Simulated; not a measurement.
# LiF (Fm-3m): Li_i (8-fold void), q = +1, part 2 of 2

Wanted: the geometry of Li_i (8-fold void) at charge +1 in LiF (Fm-3m), and the states that it brings. We take a cell of 54 host atoms with 1 Li put in.

Plane-wave PAW DFT, PBEsol; relaxation and single points of a defect supercell at fixed charge in a uniform background.

So far: The starting structure; Geometry, PBEsol.

**3. Levels and charges at this geometry**

Level of this step: plane-wave PAW DFT, PBEsol; single point of a charged defect supercell on the structure relaxed with PBEsol; PAW set soft_1.

Defect states can disperse in a cell of this size, so the energy is taken again at a 2×2×2 shifted mesh, on the relaxed structure. This run also reports how far each state near the gap is spread.

The sampling is now a 2×2×2 shifted mesh.

Contents of qp1.point/input.yaml:

```yaml
crystal:
  checkpoint: "../qp1.relax.run"
  host: checkpoint
total_charge: 1
basis:
  ecutwfc: 420
  xc_grid: 2
hamiltonian:
  xc: pbesol
  pseudopotentials: { kind: paw, paw: { folder: soft_1 }, xc_functional: pbe }
kpoints:
  mp_grid: { grid: [2, 2, 2], shift: [0.5, 0.5, 0.5] }
scf:
  occupations: { method: fermi_dirac, width: 0.01 }
  max_iter: 100
output:
  forces: true
  eigenvalues: true
  charged_corrections:
    epsilon: 2.09
    static_epsilon: 9.46
    defect_position: [0.083333, 0.75, 0.75]
  eigenstates: { localisation: true }
  populations: true
  band_densities: [{ bands: [v1, v1] }, { bands: [c1, c1] }]
  write_density: true
  write_potential: true
  volumetric_format: npy
  elf: true
checkpoint:
  read: "../qp1.relax.run"
  write: "../qp1.point.run"
  compress: false
  write_wavefunctions: false
  write_every: 100000
```

Started as:

```bash
$ dft run input.yaml --threads 4 --pin off --max-ram 7536MiB --backend cpu --events-out ev --progress --plain --runs-dir out
```

Numbers of over 12 decimals in the logs are rounded to 6 here.

Log:

```text
[...]
crystal.checkpoint: the structure is that of <dir>, a `relax` run, at its step 6: its result, under pbesol at a charge of 1 e; 55 atoms read, 0 with a starting moment; crystal.structure_sha256 for this input is
[...]
Crystal: 55 atoms, lattice volume = 434.138 Å³
Basis set: ecut = 420 eV, 8441 PW (Γ), exchange–correlation on 120×120×120 points (8 copies of the dense FFT grid, shifted against one another)
Bands: 191, of which v1, the nominal top of the filled ones, is band 136 counted from 1 (135 counted from 0)
Symmetry: 1 space group operations
[...]
k-points: 4 of 8 (time reversal used)
[...]
iter 1 solved again at ethr=7.99e-7 eV; its pass at ethr=3.10e-3 eV (dr2=2.17e-3 eV) is discarded
[...]
SCF iter   6: F=-27385.517382 eV  HF=-27385.517382 eV  |F-HF|=3.78e-9  |Δ(HF+E_count)|=   5.54e-8  Δρ=1.43e-6  dr2=7.63e-9  ethr=3.68e-11  ⟨swp⟩=6.0  Hψ=3168  notcnv=0
SCF 1 converged in 6 iterations: F = -27385.517382 eV  dr2 = 7.63e-9
[...]
SCF converged after 6 iterations
Free energy (F): -27385.517382 eV
[...]
Internal energy: -27385.517382 eV  (E = F + TS)
E sigma→0 (E₀):  -27385.517382 eV
Fermi energy:    5.734691 eV
[...]
--- Forces (eV/Å), atoms counted from 1 ---
  atom   1  Li    -0.00017425    -0.00073073    -0.00019978
  atom   2  F      0.00271869    -0.00009301     0.00002708
  [... 2 atoms left out ...]
  atom   5  Li    -0.00334011    -0.00128296    -0.00302062
  [... 6 atoms left out ...]
  atom  12  F     -0.01018997     0.00400746    -0.01041230
  atom  13  Li    -0.00300459    -0.00310888    -0.00157634
  [... 2 atoms left out ...]
  atom  16  F     -0.01101287    -0.00903438     0.00485181
  atom  17  Li     0.00647193     0.00637484     0.00661589
  atom  18  F     -0.00368135    -0.00297109    -0.00197315
  [... 9 atoms left out ...]
  atom  28  F     -0.00202172    -0.00035344    -0.00060330
  [... 6 atoms left out ...]
  atom  35  Li    -0.00119058    -0.00336371    -0.00301206
  [... 18 atoms left out ...]
  atom  54  F      0.00144736    -0.00624361    -0.00675624
  atom  55  Li     0.01623008     0.01171601     0.01287638
  max |Σ_I F_I| component: 1.12e-5 eV/Å
--- Charged-cell corrections in eV (Makov–Payne, q = +1.000 e, ε = 2.090 of the electrons, 9.460 with the ions) ---
[...]
E_corr1          = +1.314032  (monopole, q²α_M/2εL)
  F Makov-Payne    = n/a  (the rows are of the electrons' constant alone; dft place-levels tells what screens the charge)
[...]
--- Band table (eV) ---
[...]
[... further k-points left out ...]
--- Löwdin populations: 55 sites ---
  site symbol       q [e]
     0     Li      2.2161
     1      F      7.7169
  [... 2 atoms left out ...]
     4     Li      2.2133
  [... 6 atoms left out ...]
    11      F      7.7092
    12     Li      2.2133
  [... 2 atoms left out ...]
    15      F      7.7092
    16     Li      2.2132
    17      F      7.7090
  [... 9 atoms left out ...]
    27      F      7.7175
  [... 6 atoms left out ...]
    34     Li      2.2133
  [... 18 atoms left out ...]
    53      F      7.7092
    54     Li      2.2177
  spilling = 0.005927 (of n_electrons = 272.000000)
--- Band densities, each state counted as filled ---
  window                                       electrons  max residual (eV)  cut levels
  bands: [v1, v1]                               2.000000             1.7e-9           1
  bands: [c1, c1]                               2.000000             4.5e-4           0
```

The job ended after 21 s (4 threads of Intel Xeon Platinum 8375C at 2.90GHz (Ice Lake), shared host; peak memory 1.8 GiB).

Under PBEsol at a 2×2×2 shifted mesh the largest force component on this structure is 0.02 eV/Å.

From eigenstates.tsv, first k-point; energies on the run's zero. The participation number counts the atoms that a state is spread over, of 55; bands count from 0.

| spin | band | energy (eV) | occupation | participation | largest share on | share |
| --- | --- | --- | --- | --- | --- | --- |
| both | 130 | 0.964 | 2.00 | 13.6 | F46 | 0.19 |
| both | 131 | 0.964 | 2.00 | 13.7 | F46 | 0.19 |
| both | 132 | 0.989 | 2.00 | 22.5 | F2 | 0.10 |
| both | 133 | 0.989 | 2.00 | 22.6 | F32 | 0.08 |
| both | 134 | 1.111 | 2.00 | 16.0 | F22 | 0.12 |
| both | 135 | 1.112 | 2.00 | 16.0 | F38 | 0.13 |
| both | 136 | 10.349 | 0.00 | 49.4 | F12 | 0.03 |
| both | 137 | 11.385 | 0.00 | 51.0 | F18 | 0.03 |
| both | 138 | 11.770 | 0.00 | 44.0 | F18 | 0.06 |
| both | 139 | 11.851 | 0.00 | 40.0 | F16 | 0.06 |
| both | 140 | 11.852 | 0.00 | 40.0 | F12 | 0.06 |

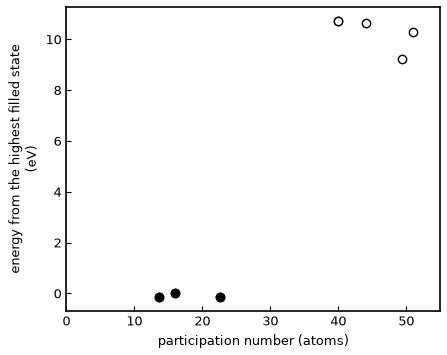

States next to the filling edge at the first k-point: energy against spread. Filled marks are occupied, open marks empty.

Under PBEsol at the first k-point of a 2×2×2 shifted mesh, the highest filled state is spread over 16 of 55 atoms, and the lowest empty one, 9.24 eV above it, is spread over 49 of 55 atoms.

Valence electrons by atom (Löwdin), nearest atoms first, with the excess over far atoms of the same element, which can also hold differences between inequivalent host sites (the log counts sites from 0):

| atom | distance from the centre (Å) | electrons | excess |
| --- | --- | --- | --- |
| Li55 | 0.01 | 2.218 | 0.001 |
| F16 | 1.73 | 7.709 | -0.008 |
| F18 | 1.73 | 7.709 | -0.008 |
| F12 | 1.73 | 7.709 | -0.008 |
| F54 | 1.74 | 7.709 | -0.008 |
| Li35 | 2.10 | 2.213 | -0.004 |
| Li5 | 2.10 | 2.213 | -0.004 |
| Li13 | 2.11 | 2.213 | -0.004 |

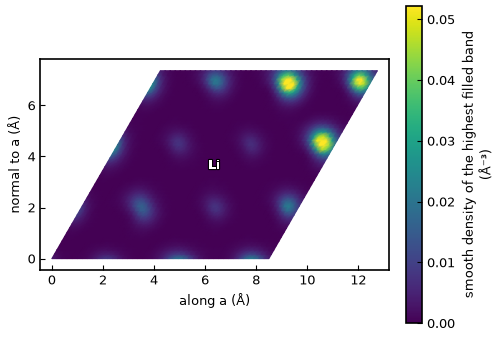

Smooth density of the highest filled band in the ac plane at fractional y = 0.750, through the centre, with atoms of Li within 0.45 Å of it.

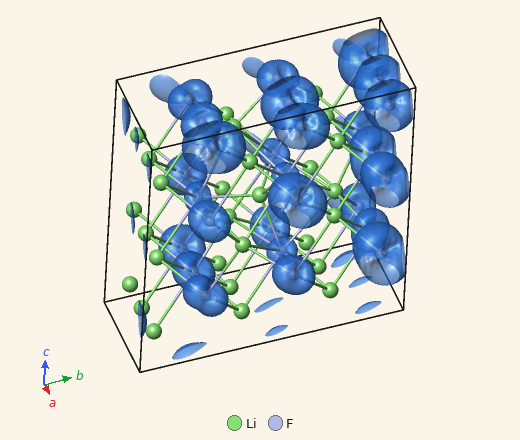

Surface of smooth density of the highest filled band = 0.017 Å⁻³, which holds about 70 % of the integral of its size. Bonds to atoms that aren't drawn are left out.

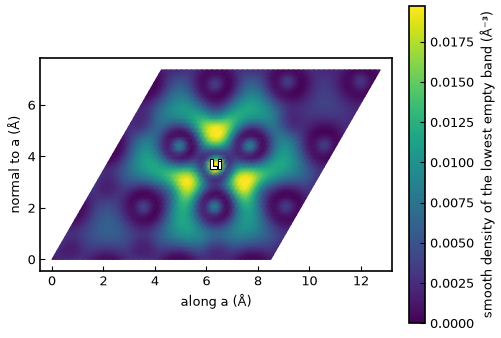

Smooth density of the lowest empty band in the ac plane at fractional y = 0.750, through the centre, with atoms of Li within 0.45 Å of it.

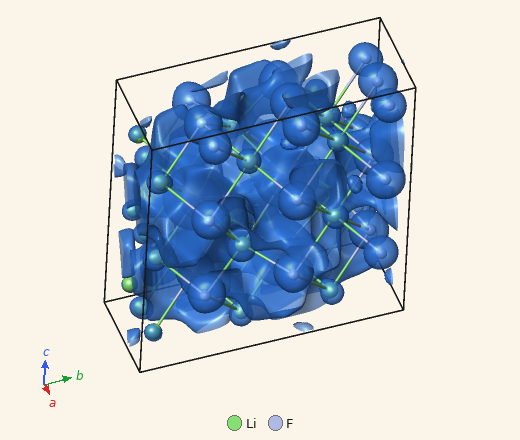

Surface of smooth density of the lowest empty band = 0.0041 Å⁻³, which holds about 70 % of the integral of its size. Bonds to atoms that aren't drawn are left out.

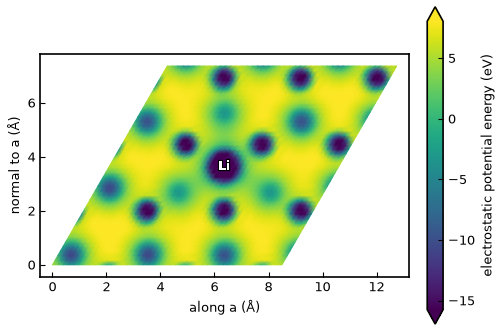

Electrostatic potential energy in the ac plane at fractional y = 0.750, through the centre, with atoms of Li within 0.45 Å of it. With pseudopotentials it is smooth inside the atoms' cores, unlike the true potential.

From the caveats of place-levels on the PBEsol run of this state at a 2×2×2 shifted mesh, each cut to its opening words:

- charge +1: it parts from the run at its places by a charge that spreads by about 2 Å along one vector (1.2 Å or more is wide), by its potential at epsilon 2.09, taken for [...]
- charge +1: its displacements don't fall off away from the defect: farther atoms stand 0.013 Å off the host's places

**4. Outcome**

```json
{
 "charge": "+1",
 "total moment": "none, the run has no spin polarisation",
 "energy gained in the first finished relaxation of this state as set up": "2.64 eV, from the start as set up",
 "largest displacement from the places given at the start": "0.37 Å",
 "neighbours of Li55": "F 1.73, F 1.73, F 1.73, F 1.73, Li 2.10, Li 2.10, Li 2.10, Li 2.10 Å",
 "highest filled state at the first k-point": "spread over 16 of 55 atoms",
 "lowest empty state at the first k-point": "9.24 eV above it, spread over 49 of 55 atoms"
}
```

At charge +1 the cell relaxes by 2.64 eV from its start (a figure that depends in part on that start) in its first finished relaxation; after the last one (PBEsol) atoms stand up to 0.37 Å from the places given at the start; at the first k-point the highest filled state is spread over 16 of 55 atoms and the lowest empty one lies 9.24 eV above it. place-levels (PBEsol) holds charge +1 at 0 μB, and puts (+1/0) at 9.13 eV (with band filling) (no change of the lowest state) above the valence top, with a gap of 9.06 eV. The energy fell by 2.643 eV from the randomly displaced start; against the sites as typed, Li17 ends farthest off, by 0.37 Å, once the mean shift is taken out. Against a neutral run at the same places, place-levels reads the difference in charge as wide (1.99 Å where it is widest against the cell, wide from 1.20 Å); the carrier so read can be that of either run. What this leaves open: the images are only 8.5 Å apart; PBEsol makes the gap too small and tends to spread out bound carriers.

[Logs are printed without paths, hosts, clocks, repeated set-up lines and the standing remarks that a program may print on its own settings, such as how far it seeks lower states.]

[Hosts, paths, dates, database ids (printed as entryN), source tags and the programs' standing remarks are cut or masked in the printed files.]

[A defect's name tells the site on which it was built; relaxed atoms can leave that site.]

[For some hosts the program warned that the k-mesh of the response run may be too coarse for force constants and the static dielectric constant; such warnings are not shown here.]
